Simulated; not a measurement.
**P2F (quartet): trial inputs and their diagnosis**

3 inputs are run for P2F (quartet) as typed; the log has to tell whether the result can be used and what must change.

The runs use an electronic-structure code, Gaussian basis; the settings change from run to run.

33 further runs of the same task are left out: 11 for a known fault of the program, 10 that didn't finish, 12 set aside as unsound or not needed.

## Step 1: The system

The geometry is a PBE0/def2-TZVP stationary point (not a proven minimum).

3 atoms, charge 0, spin multiplicity 4.

Atoms are counted from 1 here; the program's logs count them from 0.

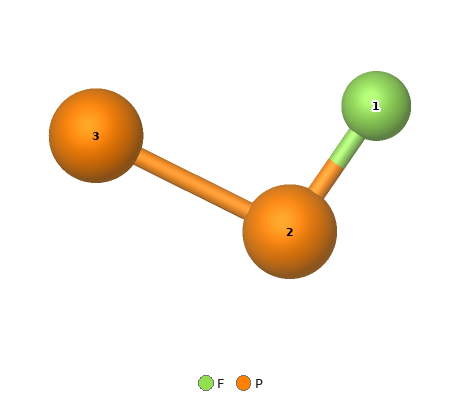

The structure; fluorine green, phosphorus orange; atoms are numbered from 1 in the order of the file.

## Step 2: Attempt 1

The input, in.yaml:

```yaml
crystal:
  periodic: [false, false, false]
  atoms:
    - {symbol: F, position_ang: [0.000000, -0.771205, 1.406859]}
    - {symbol: P, position_ang: [0.000000, 0.637627, 0.634340]}
    - {symbol: P, position_ang: [0.000000, -0.164593, -1.497266]}
basis:
  gaussian: {orbitals: cc-pVDZ}
magnetization: {spin_polarized: false, initial_magnetization: 3}
correlation: {method: sc_nevpt2, electrons: valence, active_space: {window: {electrons: 5, orbitals: 5}, states: [{multiplicity: 4, weights: [1, 1]}], root: 2}}
```

On the command line:

```bash
$ dft run in.yaml --threads 1 --pin off --events-out ev --progress --plain --max-ram 2393MiB
```

Output:

```text
Error: the active space averages no state 2, counted from zero
```

Wall time 0.12 s (1 thread of Intel Xeon at 2.50GHz, shared host).

What is wrong: The run was refused. The root asked for lies beyond the states averaged. To mend it, average more states or name a lower root.

## Step 3: Attempt 2

The input, in.yaml:

```yaml
crystal:
  periodic: [false, false, false]
  atoms:
    - {symbol: F, position_ang: [0.000000, -0.771205, 1.406859]}
    - {symbol: P, position_ang: [0.000000, 0.637627, 0.634340]}
    - {symbol: P, position_ang: [0.000000, -0.164593, -1.497266]}
basis:
  gaussian: {orbitals: STO-3G, fitting: {mean_field: def2-universal-jkfit}}
magnetization: {spin_polarized: false, initial_magnetization: 3}
correlation: {method: afqmc, electrons: all, diis_vectors: 2}
accuracy: high
scf: {lower_state_search: off}
```

Launched as before.

Output:

```text
Error: YAML parse error: error: line 10 column 23: unknown variant `afqmc`, expected one of mp2, rpa, ccsd, ccsd_t, bccd, bccd_t, ccsdt, ccsdt_q, ccsdt_q_b, ccsdtq, fci, sc_nevpt2, fic_nevpt4_sd, fic_mrcisd_q, fic_mrcisd_q_relaxed
  --> <input>:10:23
   |
 8 |   gaussian: {orbitals: STO-3G, fitting: {mean_field: def2-universal-jkfit}}
 9 | magnetization: {spin_polarized: false, initial_magnetization: 3}
10 | correlation: {method: afqmc, electrons: all, diis_vectors: 2}
   |                       ^ unknown variant `afqmc`, expected one of mp2, rpa, ccsd, ccsd_t, bccd, bccd_t, ccsdt, ccsdt_q, ccsdt_q_b, ccsdtq, fci, sc_nevpt2, fic_nevpt4_sd, fic_mrcisd_q, fic_mrcisd_q_relaxed
11 | accuracy: high
12 | scf: {lower_state_search: off}
   |
```

Run time: 0.04 s. Hardware: 1 thread of Intel Xeon at 2.50GHz, shared host.

Diagnosis: The run was refused. The method's name isn't one that the program knows. To mend it, name one from the list in the message.

## Step 4: Attempt 3

The input, in.yaml:

```yaml
crystal:
  periodic: [false, false, false]
  atoms:
    - {symbol: F, position_ang: [0.000000, -0.771205, 1.406859]}
    - {symbol: P, position_ang: [0.000000, 0.637627, 0.634340]}
    - {symbol: P, position_ang: [0.000000, -0.164593, -1.497266]}
basis:
  gaussian: {orbitals: cc-pVDZ}
magnetization: {spin_polarized: false, initial_magnetization: 7}
correlation: {method: mp2, electrons: valence}
accuracy: high
output: {forces: true}
```

Same command.

Output:

```text
Functional definition: HF
  name "HF"
  cite "Fock, Z. Phys. 61, 126 (1930) doi:10.1007/BF01340294"
  parent pbe
  exchange = exact_x
  correlation = 0
1009 factors; integrals over basis functions are off by at most 3.4e-9 eV
mean field evaluation 1: about -21236.0420 eV, gradient 1.8e1 eV
mean field evaluation 2: about -21236.2107 eV, gradient 1.8e1 eV
mean field evaluation 4: about -21238.0607 eV, gradient 4.5e0 eV
mean field evaluation 8: about -21238.1624 eV, gradient 6.1e-1 eV
mean field evaluation 16: about -21238.1666 eV, gradient 2.6e-6 eV
mean field evaluation 32: about -21235.8879 eV, gradient 9.2e-8 eV
mean field evaluation 64: about -21238.0934 eV, gradient 2.0e0 eV
mean field -21238.16660270 eV, -780.4882269028 hartree, gradient 8.4e-8 eV, S^2 15.750000; 4 other end points of the search recorded, 0 dependent functions left out
mean field evaluation 96: about -21238.3375 eV, gradient 8.6e-1 eV
11 core orbitals not correlated: weight in the atoms' cores, before any rotation towards them, 1.000 or more for the frozen orbitals, at most 0.000 for the correlated occupied ones
reference -21238.16660270 eV, -780.4882269028 hartree; 12, 5 occupied and 27, 34 virtual orbitals, 1009 factors
second order -8.55964732 eV of doubles, -0.11140703 eV of singles
the calculation of the forces begins
Total energy: -21246.83765705 eV, -780.8068822727 hartree
Atom 0 at     0.000000    -0.771205     1.406859 Å, force    -0.000000    -6.210844     3.451423 eV/Å
Atom 1 at     0.000000     0.637627     0.634340 Å, force     0.000000     8.587147     2.943110 eV/Å
Atom 2 at     0.000000    -0.164593    -1.497266 Å, force     0.000000    -2.376303    -6.394533 eV/Å
Dipole moment:    -0.000000     0.115133    -0.358231 e Å
```

It took 20 s on 1 thread of Intel Xeon at 2.50GHz, shared host.

What is wrong: The run converged, which proves nothing about the input. Far too many unpaired electrons are asked for. Its energy belongs to the state of multiplicity 8, not to the quartet that was meant. To mend it, set initial_magnetization to that of the wanted state.

## Step 5: Summary

| attempt | level | ended | cause | time |
| --- | --- | --- | --- | --- |
| 1 | NEVPT2(5,5)/cc-pVDZ | refused | the root asked for lies beyond the states averaged | 0.12 s |
| 2 | 'afqmc'/STO-3G | refused | the method's name isn't one that the program knows | 0.04 s |
| 3 | MP2 on ROHF/cc-pVDZ | converged | far too many unpaired electrons are asked for | 20 s |

2 refused, 1 converged. The input that converges on a wrong geometry or spin is the dangerous one: no error points at it, so geometry and ⟨S²⟩ have to be checked.
